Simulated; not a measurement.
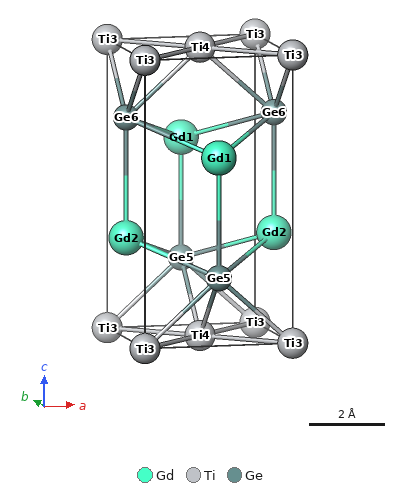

Figure 1. The structure as given in the input (ball-and-stick view of the cell of the calculation, seen slightly off an axis; atoms are numbered from 1 in the order of the input).

# Single-point calculation of GdTiGe (part 1 of 2)

The run: single-point calculation of GdTiGe (6 atoms in the cell). Method and program: DFT HSE06, scalar-relativistic, plane waves, PAW, spin-polarised (unnamed code).

The structure derives from an entry of the Crystallography Open Database. It belongs to a series of runs on one base structure; here: volume 21.530 Å³/atom. Figures and captions count atoms from 1; the log counts them from 0 in places.

The input:
```yaml
crystal:
  lattice:
    - [4.074702664, 0.0, 0.0]
    - [0.0, 4.074702664, 0.0]
    - [0.0, 0.0, 7.7803018472]
  atoms:
    - { symbol: Gd, position: [0.5, 0.0, 0.6518570315], spin: 7.97 }
    - { symbol: Gd, position: [0.0, 0.5, 0.3481429685], spin: 7.97 }
    - { symbol: Ti, position: [0.0, 0.0, 0.0] }
    - { symbol: Ti, position: [0.5, 0.5, 0.0] }
    - { symbol: Ge, position: [0.5, 0.0, 0.234582592] }
    - { symbol: Ge, position: [0.0, 0.5, 0.765417408] }
basis:
  ecutwfc: 420
  ecutrho_ratio: 4
kpoints:
  mp_grid: { grid: [6, 6, 4] }
hamiltonian:
  xc: hse06
scf:
  occupations: { method: gaussian, width: 0.05 }
output:
  forces: true
  stress: true
  eigenvalues: true
  populations: true
magnetization:
  spin_polarized: true
checkpoint:
  read: start.run
  write: ck
  compress: false
  write_wavefunctions: false
  write_every: 100000
```

Machine: 4 threads of Arm Neoverse V2, 24 GiB of memory available, shared host.

Launched with:
```bash
dft run input.yaml --threads 4 --pin off --max-ram 8192MiB --backend cpu --events-out ev --progress --plain --runs-dir out
```

Output:
```
Warning: output.stress: scf.convergence.dr2_threshold = 1e-7 eV (the SCF's general default) is looser than the 6e-10 eV advised for a printed stress (1e-10 eV for each atom of the cell: 6). What an SCF threshold leaves in a stress goes as its square root, and in the free energy as the threshold itself, and one threshold admits the most on a small cell: of the crystals measured, under no hybrid functional and no lock of the moments, on runs that ended without the residual-converged pass, on stresses that held no estimate of that error, the worst erred by over 100 MPa in a component at 1e-7 eV an atom and by under 5 at 1e-10. Set scf.convergence.dr2_threshold to 6e-10 eV or tighter. The threshold is an SCF's pass mark: one that does not reach it within its budget of iterations ends unconverged, or closes short of it on a stop that the run arms, and scf.convergence.dr2_threshold's page says what that costs each kind of run
Warning: output.stress: scf.exx.energy_threshold = 1e-6 eV is looser than the 6e-8 eV advised for a stress under a hybrid functional (1e-8 eV for each atom of the cell: 6). Every SCF of the exchange loop can meet its threshold on dr2 while the loop round them stops early: no threshold on dr2 bounds what that leaves in the stress. Set scf.exx.energy_threshold to 6e-8 eV or tighter. The threshold is the loop's pass mark: a loop that does not reach it within its budget of cycles ends unconverged, and scf.exx.energy_threshold's page has the law
Warning: checkpoint.read: spin seed differs: saved c7a6ac394da1…, current 475ecb8641ce…; the loaded state replaces the seed-built initial guess (but the starting_ns of a DFT+U solve that opens without the state's occupation matrices), so the run may converge into the producing seed's basin, or, where the symmetry group that follows from this deck's starting moments and starting_ns does not hold the saved magnetisation, lose that magnetisation at its first build. Where atoms have moved since the state was saved, this difference can also decide whether moments are moved with them. A self-consistent run of this deck without the state starts from its starting moments and, under a DFT+U term, its starting_ns
Warning: checkpoint.read: hamiltonian.xc differs: saved pbe, current hse06; the SCF iterates under this deck's functional from the saved state
Warning: checkpoint.read: the saved state's DFT+U term is not this run's: `term`: saved present, current none. As far as this difference goes, the run starts from the state without its orbitals and occupation matrices. It converges under its own deck, and can end on the saved state's solution where another lies lower in energy: compare its result with that of a run that reads no state
Gd: projections on atomic orbitals take those of the free atom [Kr 4d10] 4f7 5s2 5p6 5d1 6s2, of charge +0.00 (hamiltonian.pseudopotentials.projection_atoms); the dataset's partial waves leave at most 2.5e-4 of an orbital's norm unspanned inside its sphere
Engine: dft, aarch64-unknown-linux-gnu
Pseudopotentials: kind: paw
Pseudopotential: Gd, paw, valence charge 18, recommended cutoff 420 eV (normal), Gd.paw
Pseudopotential: Ti, paw, valence charge 12, recommended cutoff 420 eV (normal), Ti.paw
Pseudopotential: Ge, paw, valence charge 14, recommended cutoff 420 eV (normal), Ge.paw
Functional definition: HSE06
  parameter a = 0.25
  parameter omega = 0.11/bohr
  exchange = pbe_x - a*pbe_x_sr(omega) + a*exact_x_sr(omega)
  correlation = pbe_c
Crystal: 6 atoms, lattice volume = 129.178 Å³
Basis set: ecut = 420 eV, 2515 PW (Γ), exchange–correlation on 60×60×108 points (8 copies of the dense FFT grid, shifted against one another)
Bands: 63, of which v1, the nominal top of the filled ones, is band 44 counted from 1 (43 counted from 0)
Symmetry: 16 space group operations
Space group: P4/nmm (ITA 129), of the structure as read, at distance tolerance 5.1e-5 Å
Magnetic group: BNS 129.411 (UNI 1071), of the structure as read, at distance tolerance 5.1e-5 Å
k-points: 30 of 144
Non-local potential: Gd, projectors of the file, l = 0: 3, l = 1: 2, l = 2: 2, l = 3: 3
Non-local potential: Ti, projectors of the file, l = 0: 3, l = 1: 2, l = 2: 3, l = 3: 1
Non-local potential: Ge, projectors of the file, l = 0: 2, l = 1: 2, l = 2: 3, l = 3: 1
PAW form: soft (Blöchl's): semilocal exchange-correlation on the pseudo side does not see the compensation charge
PAW frozen core: Gd, regenerated for the run's functional, and the local potential with it (the file was generated under x = pbe(κ = 0.804, μ = 0.2195149727645171), c = pbe(β = 0.06672455060314922))
PAW frozen core: Ti, regenerated for the run's functional, and the local potential with it (the file was generated under x = pbe(κ = 0.804, μ = 0.2195149727645171), c = pbe(β = 0.06672455060314922))
PAW frozen core: Ge, regenerated for the run's functional, and the local potential with it (the file was generated under x = pbe(κ = 0.804, μ = 0.2195149727645171), c = pbe(β = 0.06672455060314922))
PAW one-centre angular grid: Gd, 590 points (default); XC on 96 Gauss nodes
PAW one-centre angular grid: Ti, 590 points (default); XC on 64 Gauss nodes
PAW one-centre angular grid: Ge, 590 points (default); XC on 64 Gauss nodes
Initial density: read from a saved state, or passed on in memory by an earlier SCF of this step, an earlier step, the calling program or the single point that the run made first
Starting moments: Σ|m| = 15.94 μB on 2 of 6 sites; this step starts from the density that it was given
Initial wavefunctions: pseudopotential atomic-orbital guess
Functional: x = pbe(κ = 0.804, μ = 0.2195149727645171) + 0.25 (exact − pbe) at short range (hse, ω = 0.20786987370883472 Å⁻¹), c = pbe(β = 0.06672455060314922); HSE06 as pw.x's `hse` composes it (authors' and Libxc's form: `xc: wpbeh`)
Exchange kernel: α = 0.2500, screened, ω = 0.2079 Å⁻¹, Wigner–Seitz truncation, v(0) = 1046.8530 eV·Å³, q-mesh 6×6×4, nearest image of the exchange supercell L = 24.45 Å, pair-density grid 20×20×36, without the augmentation charges, whose exchange is taken in its separable form by FFT convolution over the k-point mesh (sized by the pseudopotential files, 30×30×54 at the most), smooth part of the exact exchange by density-matrix convolution
Frozen-core exchange: fock
iter 1 solved again at ethr=1.77e-3 eV; its pass at ethr=1.00e-1 eV (dr2=1.55e0 eV) is discarded
SCF iter   1: F=—  HF=-32264.238915 eV  |F-HF|=—  |Δ(HF+E_count)|=         —  Δρ=1.44e-2 (↑1.44e-2 ↓1.12e-2)  dr2=1.90e0  dr2_m=1.14e-2  M=14.064 μB ∫|m|=16.806 μB  β_m=0.30  ethr=1.77e-3  ⟨swp⟩=5.2  Hψ=17972  notcnv=0
preconditioner: auto → Kerker (q_TF=auto, 2.559 Å⁻¹)  [metal: Δε(μ)=0.011 eV  Ē_g=8.476 eV  σ=0.050 eV  W_gap=0.12  n_scr=38 (ndim 8)  ℏωp=19.6 eV  f_vac=0.000  D(μ)=3.63/eV (n_scr^D=28)]
spin=Collinear: Kerker preconditioning applied to the charge; magnetization (m = ρ↑ − ρ↓) channel mixes plain (no charge-response kernel on spin).
SCF iter   2: F=—  HF=-32264.155087 eV  |F-HF|=—  |Δ(HF+E_count)|=   8.38e-2  Δρ=1.00e-2 (↑1.00e-2 ↓4.16e-3)  dr2=4.50e-1  dr2_m=2.45e-2  M=13.787 μB ∫|m|=16.971 μB  β_m=0.43  ethr=1.77e-3  ⟨swp⟩=3.1  Hψ=7732  notcnv=0
SCF iter   3: F=—  HF=-32264.189611 eV  |F-HF|=—  |Δ(HF+E_count)|=   3.45e-2  Δρ=7.78e-3 (↑4.84e-3 ↓7.78e-3)  dr2=9.59e-2  dr2_m=4.22e-2  M=13.359 μB ∫|m|=17.254 μB  β_m=0.72  ethr=4.70e-4  ⟨swp⟩=4.7  Hψ=9957  notcnv=0
SCF iter   4: F=—  HF=-32264.292322 eV  |F-HF|=—  |Δ(HF+E_count)|=   1.03e-1  Δρ=4.64e-3 (↑3.27e-3 ↓4.64e-3)  dr2=3.19e-2  dr2_m=1.70e-2  M=13.123 μB ∫|m|=17.468 μB  β_m=0.86  ethr=5.60e-5  ⟨swp⟩=4.8  Hψ=10273  notcnv=0  defer=2
SCF iter   5: F=—  HF=-32264.315005 eV  |F-HF|=—  |Δ(HF+E_count)|=   2.27e-2  Δρ=1.00e-3 (↑1.00e-3 ↓7.30e-4)  dr2=3.69e-3  dr2_m=3.58e-4  M=13.110 μB ∫|m|=17.632 μB  β_m=0.90  ethr=2.98e-5  ⟨swp⟩=4.7  Hψ=10073  notcnv=0
SCF iter   6: F=—  HF=-32264.316543 eV  |F-HF|=—  |Δ(HF+E_count)|=   1.54e-3  Δρ=4.70e-4 (↑4.70e-4 ↓2.77e-4)  dr2=9.99e-4  dr2_m=8.32e-5  M=13.097 μB ∫|m|=17.694 μB  β_m=0.92  ethr=3.60e-6  ⟨swp⟩=4.7  Hψ=9077  notcnv=0  defer=2
SCF iter   7: F=—  HF=-32264.316783 eV  |F-HF|=—  |Δ(HF+E_count)|=   2.40e-4  Δρ=2.26e-4 (↑2.26e-4 ↓1.69e-4)  dr2=3.81e-4  dr2_m=2.18e-5  M=13.085 μB ∫|m|=17.728 μB  β_m=0.94  ethr=1.03e-6  ⟨swp⟩=4.6  Hψ=8590  notcnv=0  defer=2
SCF iter   8: F=-32264.316752 eV  HF=-32264.316809 eV  |F-HF|=5.68e-5  |Δ(HF+E_count)|=   2.56e-5  Δρ=8.96e-5 (↑8.61e-5 ↓8.96e-5)  dr2=6.86e-5  dr2_m=4.90e-6  M=13.078 μB ∫|m|=17.743 μB  ethr=4.07e-7  ⟨swp⟩=4.5  Hψ=8060  notcnv=0  defer=3
SCF 1 stopped early in 8 iterations: F = -32264.316752 eV  dr2 = 6.86e-5
  Residual-converged pass: ⟨swp⟩=5.0  Hψ=11836  notcnv=0  max |occ|·‖R‖ = 6.7e-6 eV (tolerance 6.7e-6 eV)  dr2=6.86e-5  dr2_m=5.21e-6  dr2_onsite=8.08e-6  max |Δocc| = 1.4e-6
  greatest PAW one-centre occupation: 1.002 electrons in one spin orbital (limit 2), on the Gd atom at site 1 (counted from 0), in its partial waves of l = 0
hybrid outer 1: dexx = +4.401e-1 eV, tail = 1.40e-3 eV
Initial density: handed on by an earlier stage of this run
Initial wavefunctions: those handed on with the density
Exchange kernel: α = 0.2500, screened, ω = 0.2079 Å⁻¹, Wigner–Seitz truncation, v(0) = 1046.8530 eV·Å³, q-mesh 6×6×4, nearest image of the exchange supercell L = 24.45 Å, pair-density grid 20×20×36, without the augmentation charges, whose exchange is taken in its separable form by FFT convolution over the k-point mesh (sized by the pseudopotential files, 30×30×54 at the most), smooth part of the exact exchange by density-matrix convolution
Frozen-core exchange: fock
```

The HSE06 single point behind this (6 atoms in its input) took 5 min of wall time on 4 threads of Arm Neoverse V2. The machine was shared, and the unnamed code was a development build.
